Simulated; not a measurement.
## Bands by layer and vacuum level of bilayer GaS

Wanted: the bands by layer, the work function or ionisation potential, and valence spectra of bilayer GaS.

Method: DFT, PBE, plane-wave PAW, default files, scalar-relativistic.

### 1. The starting structure

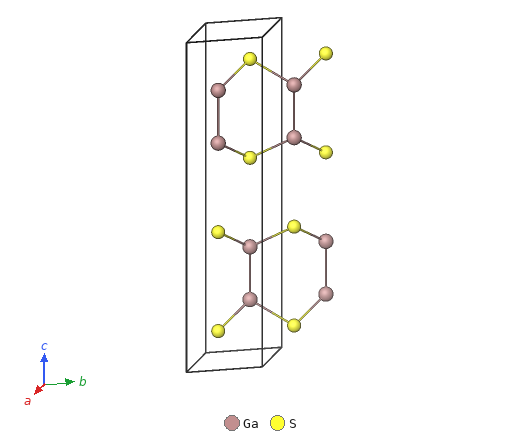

Start, viewed slightly off an axis; gallium pink, sulfur yellow. 1×2×1 cells are drawn.

### 2. The crystal that the slab is cut from

The crystal itself, as given and without relaxation, is the reference for what the surface changes.

input.yaml

```yaml
crystal:
  lattice:
    - [3.585, 0.0, 0.0]
    - [-1.7925, 3.1047010726, 0.0]
    - [0.0, 0.0, 15.5]
  atoms:
    - { symbol: Ga, position: [0.6666666667, 0.3333333333, 0.83] }
    - { symbol: Ga, position: [0.3333333333, 0.6666666667, 0.33] }
    - { symbol: Ga, position: [0.6666666667, 0.3333333333, 0.67] }
    - { symbol: Ga, position: [0.3333333333, 0.6666666667, 0.17] }
    - { symbol: S, position: [0.6666666667, 0.3333333333, 0.4] }
    - { symbol: S, position: [0.3333333333, 0.6666666667, 0.9] }
    - { symbol: S, position: [0.6666666667, 0.3333333333, 0.1] }
    - { symbol: S, position: [0.3333333333, 0.6666666667, 0.6] }
kpoints:
  mp_grid: { grid: [12, 12, 2] }
scf:
  occupations: { method: fermi_dirac, width: 0.02 }
  n_extra_bands: 12
hamiltonian:
  xc: pbe
  pseudopotentials: { kind: paw }
output:
  forces: true
  stress: true
  efg: { contact_densities: true }
  dos:
    projected: true
    de: 0.05
    e_range: [-30, 12]
    nscf_kmesh: { grid: [12, 12, 4] }
```

Started as:

```bash
> dft run input.yaml --threads 4 --pin off --max-ram 8192MiB --backend cpu --events-out ev --progress --plain --runs-dir out
```

Numbers of over 12 decimals in the logs are rounded to 6 here.

Output:

```text
scf.n_extra_bands = 12 over 38 filled bands (N_el = 76.0): the run solves 50 bands
Engine: dft, x86_64-unknown-linux-gnu
Pseudopotentials: kind: paw
Pseudopotential: Ga, paw, valence charge 13, recommended cutoff 420 eV (normal), Ga.paw
Pseudopotential: S, paw, valence charge 6, recommended cutoff 420 eV (normal), S.paw
Functional definition: PBE
  parameter kappa = 0.804
  parameter beta = 0.066725
  exchange = pbe_x(kappa = kappa, mu = beta*pi^2/3)
  correlation = pbe_c(beta = beta)
Crystal: 8 atoms, lattice volume = 172.520 Å³
Basis set: ecut = 420 eV, 3333 PW (Γ), exchange–correlation on 48×48×216 points (8 copies of the dense FFT grid, shifted against one another)
Bands: 50, of which v1, the nominal top of the filled ones, is band 38 counted from 1 (37 counted from 0)
Symmetry: 24 space group operations
Space group: P63/mmc (ITA 194), of the structure as read, at distance tolerance 5.6e-5 Å
k-points: 38 of 288
Non-local potential: Ga, projectors of the file, l = 0: 2, l = 1: 2, l = 2: 3, l = 3: 1
Non-local potential: S, projectors of the file, l = 0: 2, l = 1: 2, l = 2: 2
PAW form: soft (Blöchl's): semilocal exchange-correlation on the pseudo side does not see the compensation charge
PAW one-centre angular grid: Ga, 590 points (default); XC on 64 Gauss nodes
PAW one-centre angular grid: S, 110 points (default); XC on 64 Gauss nodes
Initial density: superposition of atomic densities (neutral atoms: chi_scale 0, normalization atom), corrected by the library's trained network
Initial wavefunctions: pseudopotential atomic-orbital guess
Functional: x = pbe(κ = 0.804, μ = 0.219515), c = pbe(β = 0.066725)
SCF iter   1: F=—  HF=-18745.469808 eV  |F-HF|=—  |Δ(HF+E_count)|=         —  Δρ=1.30e-3  dr2=2.63e-3  ethr=1.77e-3  ⟨swp⟩=6.0  Hψ=7330  notcnv=0  defer=4
preconditioner: auto → Resta (q_TF=auto, 2.380 Å⁻¹)  ε∞=3.7  [insulator: Δε(μ)=1.568 eV  Ē_g=14.960 eV  σ=0.020 eV  W_gap=1.00  n_scr=52 (ndim 8)  ℏωp=24.6 eV  f_vac=0.035  D(μ)=0.00/eV (n_scr^D=0)  ε∞_Penn≈3.7]
SCF iter   2: F=—  HF=-18745.469359 eV  |F-HF|=—  |Δ(HF+E_count)|=   4.49e-4  Δρ=6.86e-4  dr2=5.77e-4  ethr=3.46e-6  ⟨swp⟩=2.1  Hψ=3687  notcnv=0  defer=127
SCF iter   3: F=—  HF=-18745.469750 eV  |F-HF|=—  |Δ(HF+E_count)|=   3.91e-4  Δρ=2.20e-4  dr2=5.91e-5  ethr=7.59e-7  ⟨swp⟩=2.0  Hψ=3068  notcnv=0  defer=127
SCF iter   4: F=—  HF=-18745.469834 eV  |F-HF|=—  |Δ(HF+E_count)|=   8.39e-5  Δρ=7.78e-5  dr2=8.29e-6  ethr=7.78e-8  ⟨swp⟩=2.0  Hψ=3058  notcnv=0  defer=127
SCF iter   5: F=—  HF=-18745.469842 eV  |F-HF|=—  |Δ(HF+E_count)|=   8.04e-6  Δρ=2.66e-5  dr2=1.45e-6  ethr=1.09e-8  ⟨swp⟩=2.0  Hψ=2917  notcnv=0  defer=127
SCF iter   6: F=—  HF=-18745.469844 eV  |F-HF|=—  |Δ(HF+E_count)|=   2.09e-6  Δρ=7.66e-6  dr2=1.39e-7  ethr=1.90e-9  ⟨swp⟩=2.0  Hψ=2246  notcnv=0  defer=127
SCF iter   7: F=-18745.469844 eV  HF=-18745.469844 eV  |F-HF|=2.98e-10  |Δ(HF+E_count)|=   1.65e-7  Δρ=1.97e-6  dr2=1.62e-8  ethr=1.32e-10  ⟨swp⟩=8.8  Hψ=7824  notcnv=0
SCF 1 converged in 7 iterations: F = -18745.469844 eV  dr2 = 1.62e-8
  greatest PAW one-centre occupation: 0.995 electrons in one spin orbital (limit 2), on the Ga atom at site 3 (counted from 0), in its partial waves of l = 2
NSCF: frozen V_eff on 57 k-points
SCF converged after 7 iterations
Free energy (F): -18745.469844 eV
Harris-Foulkes:  -18745.469844 eV  (|F-HF|=2.98e-10)
Internal energy: -18745.469844 eV  (E = F + TS)
E sigma→0 (E₀):  -18745.469844 eV
Fermi energy:    7.129678 eV
--- Per-component energies (eV) ---
  E_band       = -315.458965
  E_kinetic    = 888.849366
  E_local      = -9991.922463  (includes V_loc(G=0)·N_el)
  E_nonlocal   = 1815.484886
  E_hartree    = 4610.384571
  E_xc         = -663.661030
  E_vxc        = -580.183761  (∫ρ·V_xc dr)
  E_paw        = -10358.831952  (= ΣΔE_a)
  E_vpaw       = -1668.452090  (= ΣTr[D̂ρ^β])
  E_aug_tail   = -0.000440  (compensation charges beyond the density's cutoff)
  E_ewald      = -5045.772784
  E_smearing   = -0.000000  (= −TS)
  E_closure    = 0.000000  (closes the sum)
  Σ components = -18745.469844   (vs F -18745.469844, Δ=0.00e0)
--- Forces (eV/Å), atoms counted from 1 ---
  atom   1  Ga    -0.00000000     0.00000000    -0.23924538
  atom   2  Ga     0.00000000    -0.00000000    -0.23924538
  atom   3  Ga    -0.00000000     0.00000000     0.23924538
  atom   4  Ga     0.00000000    -0.00000000     0.23924538
  atom   5  S      0.00000000     0.00000000     0.03216152
  atom   6  S      0.00000000    -0.00000000     0.03216152
  atom   7  S     -0.00000000     0.00000000    -0.03216152
  atom   8  S     -0.00000000    -0.00000000    -0.03216152
  max |Σ_I F_I| component: 5.55e-17 eV/Å
--- Stress (GPa, compression-positive) ---
        2.487909       0.000000       0.000000
        0.000000       2.487909       0.000000
        0.000000       0.000000       1.506089
  P = ⅓ Tr σ = 2.1606 GPa (21.606 kbar)
--- PAW observables at the nuclei: V_zz in 10²¹ V/m², potentials from the cell's mean, atoms counted from 1 ---
  atom   1  Ga V_zz =    -7.392681   η = 0.0000   by run symmetry: allowed
            electrostatic potential = -4129.091240 V   contact ρ = 187417.846672 e/Å³
  atom   2  Ga V_zz =    -7.392681   η = 0.0000   by run symmetry: allowed
            electrostatic potential = -4129.091240 V   contact ρ = 187417.846672 e/Å³
  atom   3  Ga V_zz =    -7.392681   η = 0.0000   by run symmetry: allowed
            electrostatic potential = -4129.091240 V   contact ρ = 187417.846672 e/Å³
  atom   4  Ga V_zz =    -7.392681   η = 0.0000   by run symmetry: allowed
            electrostatic potential = -4129.091240 V   contact ρ = 187417.846672 e/Å³
  atom   5  S  V_zz =    -5.618927   η = 0.0000   by run symmetry: allowed
            electrostatic potential = -1632.523565 V   contact ρ = 19769.466391 e/Å³
  atom   6  S  V_zz =    -5.618927   η = 0.0000   by run symmetry: allowed
            electrostatic potential = -1632.523565 V   contact ρ = 19769.466391 e/Å³
  atom   7  S  V_zz =    -5.618927   η = 0.0000   by run symmetry: allowed
            electrostatic potential = -1632.523565 V   contact ρ = 19769.466391 e/Å³
  atom   8  S  V_zz =    -5.618927   η = 0.0000   by run symmetry: allowed
            electrostatic potential = -1632.523565 V   contact ρ = 19769.466391 e/Å³
--- Band table (eV; the first three rows and the last of 38) ---
  k-point 0: bands = [... 34 lower, 4.9008, 4.9241, 4.9241, 6.3503, 7.9944, 8.6933, 9.1905, 9.3995, ... 8 higher]
  k-point 1: bands = [... 34 lower, 4.8940, 4.8940, 5.6242, 5.6242, 8.4348, 8.4348, 9.2769, 9.2769, ... 8 higher]
  k-point 2: bands = [... 34 lower, 4.7234, 4.8292, 5.1342, 6.3063, 8.4434, 9.0118, 9.5716, 9.7765, ... 8 higher]
  k-point 37: bands = [... 34 lower, 3.8017, 3.8017, 4.5159, 4.5159, 8.3510, 8.3510, 9.4104, 9.4104, ... 8 higher]
```

Wall time 6.9 s (4 threads of INTEL XEON PLATINUM 8581C at 2.10GHz (Emerald Rapids), shared host); peak memory 0.75 GiB; 26 s of CPU time.

Reading the cycles: dr2 is the Hartree energy of the density residual (eV), the measure of convergence; HF is the Harris–Foulkes estimate of the energy, which meets the free energy F at convergence.

This step gave:

* free energy: -18745.4698 eV
* Fermi energy: 7.130 eV
* symmetry operations: 24
* pressure: 2.161 GPa
* gap on the k-mesh: 1.577 eV
* zero of energy: valence-band maximum
* share of occupied states in no projected shell: 0.0032 of the occupied states in the window

Maxima picked by a test of local sharpness, so broad peaks and shoulders can be missing; peaks within 0.45 eV of a curve's cut are left out. Valence peaks, by row:

```csv
photon energy (eV),binding energy (eV),height (% of the maximum within 13 eV),main shell,its share (%)
21.2,6.522,31.21,S 3p,87.26
21.2,4.022,58.17,S 3p,88.11
21.2,2.522,100,S 3p,93.69
60,14.77,1342,Ga 3d,99.3
60,6.572,31.8,S 3p,55.94
60,4.072,40.67,S 3p,82.97
60,2.522,68.24,S 3p,90.52
100,14.77,1494,Ga 3d,99.59
100,6.572,23.87,S 3p,54.78
100,4.072,30.69,S 3p,80.82
100,2.522,51.28,S 3p,88.56
1487,14.77,913.7,Ga 3d,98.27
1487,12.52,100,S 3s,52.74
1487,6.572,40.08,Ga 4s,46.38
1487,4.072,30.99,S 3p,52.57
1487,2.522,41.77,S 3p,71.4
5950,14.77,228.8,Ga 3d,89.51
5950,12.47,100,S 3s,80.71
5950,6.572,65.3,Ga 4s,71.5
5950,4.122,28.04,Ga 4s,34.15
5950,2.572,27.31,S 3p,47.33
```

Recipe: projected DOS times atomic cross section and asymmetry factor (unpolarised light, 54.7° from the beam), occupied states only, Fermi edge at 300 K, a Lorentzian width of 0.2 eV growing by 0.03 eV per eV of binding energy, and a resolution of 0.35 eV. Curves are cut 10 eV under the photon energy, above any shell that the free atom's threshold puts out of reach, or at the lower edge of the window: 11.2 eV at 21.2 eV, 16.6 eV at 60 eV, 16.6 eV at 100 eV, 16.6 eV at 1486.7 eV and 16.6 eV at 5950 eV. Matrix elements of the solid and inelastic losses aren't modelled, nor non-dipole terms, which matter above 3 keV.

How the area divides among the shells (%):

```csv
shell,21.2 eV,60 eV,100 eV,1486.7 eV,5950 eV
Ga 4s,0.2,0.8,0.5,3.5,19.6
Ga 4p,9.1,0.3,0.2,2.0,4.6
Ga 3d,0.0,86.1,90.7,79.6,40.5
S 3s,0.0,3.6,2.2,8.7,29.4
S 3p,90.7,9.3,6.4,6.1,5.9
```

[end of part 1 of 4]

[Logs are printed without paths, hosts, clocks, repeated set-up lines and the standing remarks that a program may print on its own settings, such as how far it seeks lower states.]

[Hosts, paths, dates, database ids (printed as entryN), source tags and the programs' standing remarks are cut or masked in the printed files.]

[Maps of the electrostatic potential energy from the program leave out the sawtooth potential of an applied field or a dipole correction, so their vacuum need not be flat; work functions include it.]
